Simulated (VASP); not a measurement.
# Driving VASP from ASE on GePd, part 4 of 4

Do ASE scripts that read GePd from different structure formats give one answer, and do several routes find one equilibrium volume? All runs use PBEsol. Left out of this account: 1 further run (self-consistent run: a reference on another mesh). The start is a cell from a database of measured crystal structures.

VASP 6.6.1; PBEsol; plane waves and PAW (Ge_d, Pd).

So far. Step 4 (Relaxing cell and atoms (PBEsol, through ASE)): It ends with a largest force of 0.010 eV/Å and a pressure of 0.00 GPa. Step 5 (Equation of state by an ASE loop (PBEsol)): The fitted volume lies +2.25 % from the relaxed one.

### Step 6. Relaxation driven by ASE (PBEsol)

Here ASE drives the relaxation and calls VASP for forces and stress at each step.

run.py

```python
import numpy as np
from ase.calculators.vasp import Vasp
from ase import Atoms
from ase.optimize import BFGS
from ase.filters import FrechetCellFilter

atoms = Atoms(['Ge', 'Ge', 'Ge', 'Ge', 'Pd', 'Pd', 'Pd', 'Pd'],
              cell=[[5.782, 0.0, 0.0], [0.0, 3.481, 0.0], [0.0, 0.0, 6.259]],
              scaled_positions=[[0.81, 0.75, 0.575], [0.19, 0.25, 0.425], [0.69, 0.25, 0.075], [0.31, 0.75, 0.925], [0.995, 0.75, 0.166], [0.005, 0.25, 0.834], [0.505, 0.25, 0.666], [0.495, 0.75, 0.334]],
              pbc=True)

calc = Vasp(
    xc='pbesol',
    pp='PBE',
    prec='Accurate',
    encut=410,
    ediff=1e-06,
    nelm=100,
    ismear=-1,
    sigma=0.05,
    lreal=False,
    algo='Normal',
    nbands=59,
    lasph=True,
    lorbit=11,
    lwave=False,
    lcharg=False,
    kpar=8,
    isif=2,
    pp_version='64',
    setups={'Ge': '_d', 'Pd': ''},
    kpts=(5, 9, 5),
    gamma=True,
    txt='vasp.out',
)
atoms.calc = calc

BFGS(FrechetCellFilter(atoms)).run(fmax=0.02, steps=30)
print("cell (A, degrees):", np.round(atoms.cell.cellpar(), 4))
print("volume (A^3):", round(atoms.get_volume(), 4))
print("energy (eV):", round(atoms.get_potential_energy(), 6))
print("Fermi level (eV):", round(calc.get_fermi_level(), 4))
print("forces (eV/A):")
print(np.round(atoms.get_forces(), 4))
print("stress (GPa, Voigt, tension positive):", np.round(atoms.get_stress() * 160.21766, 3))
```

The projector-augmented-wave data sets are Ge_d and Pd (PBE family, release 64).

Run with:

```
> export ASE_VASP_COMMAND="mpirun -np 8 vasp_std"
> python run.py
```

The log of the run:

```text
Step     Time          Energy          fmax
BFGS:    0 --:--:--      -46.971915        2.256890
BFGS:    1 --:--:--      -47.292236        1.581086
BFGS:    2 --:--:--      -47.618606        0.383140
BFGS:    3 --:--:--      -47.635768        0.157278
BFGS:    4 --:--:--      -47.639446        0.179683
BFGS:    5 --:--:--      -47.645038        0.164075
BFGS:    6 --:--:--      -47.649385        0.093253
BFGS:    7 --:--:--      -47.650770        0.049984
BFGS:    8 --:--:--      -47.651067        0.045409
BFGS:    9 --:--:--      -47.651207        0.042633
BFGS:   10 --:--:--      -47.651504        0.036508
BFGS:   11 --:--:--      -47.652008        0.026485
BFGS:   12 --:--:--      -47.652452        0.023367
BFGS:   13 --:--:--      -47.652670        0.027135
BFGS:   14 --:--:--      -47.652763        0.026039
BFGS:   15 --:--:--      -47.652854        0.022753
BFGS:   16 --:--:--      -47.652983        0.023829
BFGS:   17 --:--:--      -47.653143        0.026931
BFGS:   18 --:--:--      -47.653239        0.020746
BFGS:   19 --:--:--      -47.653342        0.014904
cell (A, degrees): [ 5.7652  3.5118  6.2448 90.     90.     90.    ]
volume (A^3): 126.4344
energy (eV): -47.645728
Fermi level (eV): 9.1727
forces (eV/A):
[[-0.0046 -0.      0.0054]
 [ 0.0046  0.     -0.0054]
 [ 0.0046 -0.      0.0054]
 [-0.0046  0.     -0.0054]
 [-0.0148  0.     -0.0022]
 [ 0.0148 -0.      0.0022]
 [ 0.0148  0.     -0.0022]
 [-0.0148 -0.      0.0022]]
stress (GPa, Voigt, tension positive): [ 0.094  0.055  0.036 -0.    -0.    -0.   ]
```

Elapsed: 7.5 min, on 8 MPI ranks of Intel Xeon 6975P-C (Granite Rapids), shared host; peak memory 2.5 GiB; 51 min of CPU time.

The INCAR that ASE wrote:

```
ENCUT = 410.000000
SIGMA = 0.050000
EDIFF = 1.00e-06
ALGO = Normal
GGA = PS
PREC = Accurate
ISIF = 2
ISMEAR = -1
KPAR = 8
LORBIT = 11
NBANDS = 59
NELM = 100
LASPH = .TRUE.
LCHARG = .FALSE.
LWAVE = .FALSE.
LREAL = .FALSE.
```

ASE turned this into the KPOINTS:

```
KPOINTS created by Atomic Simulation Environment
0
Gamma
5 9 5
0 0 0
```

vasp.out (the last of its runs):

```text
[... set-up lines as in an earlier step ...]
 entering main loop
       N       E                     dE             d eps       ncg     rms          rms(c)
DAV:   1     0.105902865039E+04    0.10590E+04   -0.36166E+04  7185   0.368E+03
DAV:   2     0.145217283064E+03   -0.91381E+03   -0.87172E+03  5310   0.949E+02
DAV:   3    -0.361968213354E+02   -0.18141E+03   -0.17214E+03  5557   0.220E+02
DAV:   4    -0.491461681836E+02   -0.12949E+02   -0.12665E+02  6179   0.691E+01
DAV:   5    -0.495336718888E+02   -0.38750E+00   -0.38660E+00  5897   0.126E+01    0.175E+01
DAV:   6    -0.480679618962E+02    0.14657E+01   -0.83620E+00  6255   0.160E+01    0.758E+00
DAV:   7    -0.477337195448E+02    0.33424E+00   -0.11853E+00  5781   0.870E+00    0.460E+00
DAV:   8    -0.476589051698E+02    0.74814E-01   -0.20894E-01  6374   0.250E+00    0.704E-01
DAV:   9    -0.476541186016E+02    0.47866E-02   -0.21725E-02  6823   0.135E+00    0.346E-01
DAV:  10    -0.476533329897E+02    0.78561E-03   -0.40389E-03  7137   0.613E-01    0.884E-02
DAV:  11    -0.476533391118E+02   -0.61221E-05   -0.38926E-04  5616   0.132E-01    0.287E-02
DAV:  12    -0.476533445525E+02   -0.54407E-05   -0.27524E-05  6092   0.288E-02    0.850E-03
DAV:  13    -0.476533428587E+02    0.16938E-05   -0.36748E-06  4768   0.142E-02    0.360E-03
DAV:  14    -0.476533422725E+02    0.58620E-06   -0.67594E-07  2973   0.597E-03
   1 F= -.47653342E+02 E0= -.47645728E+02  d E =-.152291E-01
```

OUTCAR, selected parts (step 6):

```text
   ENCUT  =  410.0 eV  30.13 Ry    5.49 a.u.   9.52  5.80 10.31*2*pi/ulx,y,z

   NELECT =      96.0000    total number of electrons

 E-fermi :   9.1727

 k-point     1 :       0.0000    0.0000    0.0000
  band No.  band energies     occupation
    ...
     44       6.3892      2.00000
     45       6.8633      2.00000
     46       7.5930      2.00000
     47       7.8466      2.00000
     48       8.8698      1.99533
     49       9.5471      0.00112
     50       9.9913      0.00000
     51      12.9691      0.00000
     52      13.0644      0.00000
     53      13.0797      0.00000
    ...

  Total       -0.0743215     -0.0430833     -0.0280810      0.0000000      0.0000000      0.0000000
  in kB       -0.9418027     -0.5459520     -0.3558430      0.0000000      0.0000000      0.0000000
  external PRESSURE =      -0.6145326 kB  Pullay stress =       0.0000000 kB

 POSITION                                       TOTAL-FORCE (eV/Angst)
 -----------------------------------------------------------------------------------
      4.70114      2.63385      3.60716        -0.004559     -0.000000      0.005439
      1.06410      0.87795      2.63763         0.004559      0.000000     -0.005439
      3.94672      0.87795      0.48477         0.004559     -0.000000      0.005439
      1.81852      2.63385      5.76002        -0.004559      0.000000     -0.005439
      5.73648      2.63385      1.18133        -0.014790      0.000000     -0.002161
      0.02876      0.87795      5.06346         0.014790     -0.000000      0.002161
      2.91138      0.87795      4.30373         0.014790      0.000000     -0.002161
      2.85386      2.63385      1.94106        -0.014790     -0.000000      0.002161
 -----------------------------------------------------------------------------------
    total drift:                                0.000000     -0.000000      0.000000

  FREE ENERGIE OF THE ION-ELECTRON SYSTEM (eV)
  ---------------------------------------------------
  free  energy   TOTEN  =       -47.6533422725 eV

  energy  without entropy=      -47.6381132188  energy(sigma->0) =      -47.64572775

[... 4 parts as in an earlier step ...]

[... 12 further parts left out ...]
```

This step gave:

| Property | Result |
| --- | --- |
| optimizer steps | 19 |
| volume after bfgs | 15.80 Å³/atom |

### Step 7. A single point (PBEsol, through ASE), changed input

A single point gives energy, forces and stress at these settings. Some settings are moved from the usual, to see what they do.

Changes to run.py since step 6:

```diff
@@ -3,4 +3,3 @@
 from ase import Atoms
-from ase.optimize import BFGS
-from ase.filters import FrechetCellFilter
+from ase.dft.bandgap import bandgap
 
@@ -32,3 +31,3 @@
     kpts=(5, 9, 5),
-    gamma=True,
+    gamma=False,
     txt='vasp.out',
@@ -37,5 +36,2 @@
 
-BFGS(FrechetCellFilter(atoms)).run(fmax=0.02, steps=30)
-print("cell (A, degrees):", np.round(atoms.cell.cellpar(), 4))
-print("volume (A^3):", round(atoms.get_volume(), 4))
 print("energy (eV):", round(atoms.get_potential_energy(), 6))
@@ -45 +41,3 @@
 print("stress (GPa, Voigt, tension positive):", np.round(atoms.get_stress() * 160.21766, 3))
+gap, p1, p2 = bandgap(calc, direct=False)
+print("gap on the mesh (eV):", round(gap, 4))
```

The log of the run:

```text
energy (eV): -46.964982
Fermi level (eV): 9.2083
forces (eV/A):
[[ 1.1202 -0.      0.4923]
 [-1.1202  0.     -0.4923]
 [-1.1202  0.      0.4923]
 [ 1.1202 -0.     -0.4923]
 [-0.2296  0.      2.2452]
 [ 0.2296  0.     -2.2452]
 [ 0.2296  0.      2.2452]
 [-0.2296  0.     -2.2452]]
stress (GPa, Voigt, tension positive): [-4.389 -2.1   -4.015 -0.    -0.     0.   ]
gap on the mesh (eV): 0.0
```

Elapsed: 18 s, on 8 MPI ranks; peak memory 2.5 GiB; 2 min of CPU time.

The INCAR that ASE wrote:

```
ENCUT = 410.000000
SIGMA = 0.050000
EDIFF = 1.00e-06
ALGO = Normal
GGA = PS
PREC = Accurate
ISIF = 2
ISMEAR = -1
KPAR = 8
LORBIT = 11
NBANDS = 59
NELM = 100
LASPH = .TRUE.
LCHARG = .FALSE.
LWAVE = .FALSE.
LREAL = .FALSE.
```

ASE turned this into the KPOINTS:

```
KPOINTS created by Atomic Simulation Environment
0
Monkhorst-Pack
5 9 5
0 0 0
```

vasp.out:

```text
[... set-up lines as in an earlier step ...]
 entering main loop
       N       E                     dE             d eps       ncg     rms          rms(c)
[... 14 cycles as in an earlier step ...]
   1 F= -.46971915E+02 E0= -.46964982E+02  d E =-.138647E-01
```

From OUTCAR (step 7):

```text
   NELECT =      96.0000    total number of electrons

 E-fermi :   9.2083

[... 21 parts as in an earlier step ...]

[... 1 further part left out ...]
```

Numbers from this step:

| Property | Result |
| --- | --- |
| free energy (TOTEN) | -46.97 eV |
| energy at zero smearing | -46.96 eV |
| Fermi energy | 9.208 eV |
| pressure | 3.501 GPa |

Force by atom:

```tsv
atom	x (eV/Å)	y (eV/Å)	z (eV/Å)	size
Ge1	1.12	0.00	0.49	1.22
Ge2	-1.12	0.00	-0.49	1.22
Ge3	-1.12	0.00	0.49	1.22
Ge4	1.12	0.00	-0.49	1.22
Pd5	-0.23	0.00	2.25	2.26
Pd6	0.23	0.00	-2.25	2.26
Pd7	0.23	0.00	2.25	2.26
Pd8	-0.23	0.00	-2.25	2.26
```

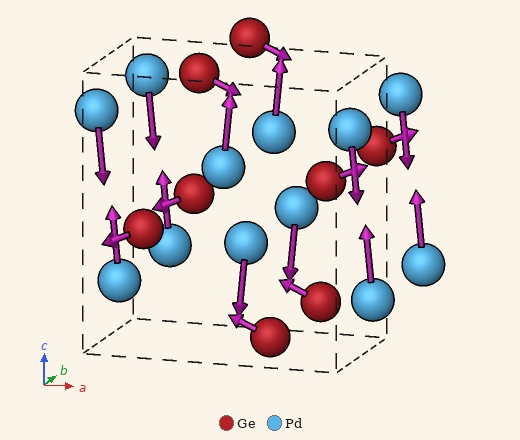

Force as arrows, the longest 2.26 eV/Å. 1×2×1 cells are drawn. Some periodic images of atoms are drawn too.

The pressure is 3.50 GPa and the largest force 2.257 eV/Å, so the cell is not at a minimum at these settings.

### Step 8. The runs together

| run | atoms | mesh | energy (eV/atom) | pressure (GPa) |
| --- | --- | --- | --- | --- |
| ASE, structure typed into the script | 8 | 5×9×5 | -5.87062 | 3.501 |
| ASE, structure read from a CIF with its space group | 8 | 5×8×5 | -5.86803 | 3.547 |

### Step 9. Outcome

```json
{"energy, ASE, structure typed into the script": "-5.87062 eV/atom", "energy, ASE, structure read from a CIF with its space group": "-5.86803 eV/atom", "volume from VASP's own relaxation": "15.79 Å³/atom", "volume from the fit of the ASE volume loop": "16.15 Å³/atom", "volume from BFGS in ASE": "15.80 Å³/atom"}
```

What this shows: With the structure read from a CIF with its space group, ASE's run differs from the first script by +2.6 meV an atom, which comes from its other mesh. The routes to the equilibrium volume agree within 2.25 %. VASP's relaxation keeps the plane waves of its start, while ASE starts VASP afresh at each cell, and a loop at fixed shape can't relax anything but the volume.

[Lines on the potential files, build, host, timing and source positions are cut from VASP's logs without a mark.]

[Logs are printed without paths, hosts, clocks, repeated set-up lines and the standing remarks that a program may print on its own settings, such as how far it seeks lower states.]

[Hosts, paths, dates, database ids (printed as entryN), source tags and the programs' standing remarks are cut or masked in the printed files.]

[A measured line is paired with the nearest computed mode of its activity, which favours agreement.]

[In band tables of VASP the shares of atoms and orbitals are scaled to a sum of 1 inside the atoms' spheres.]
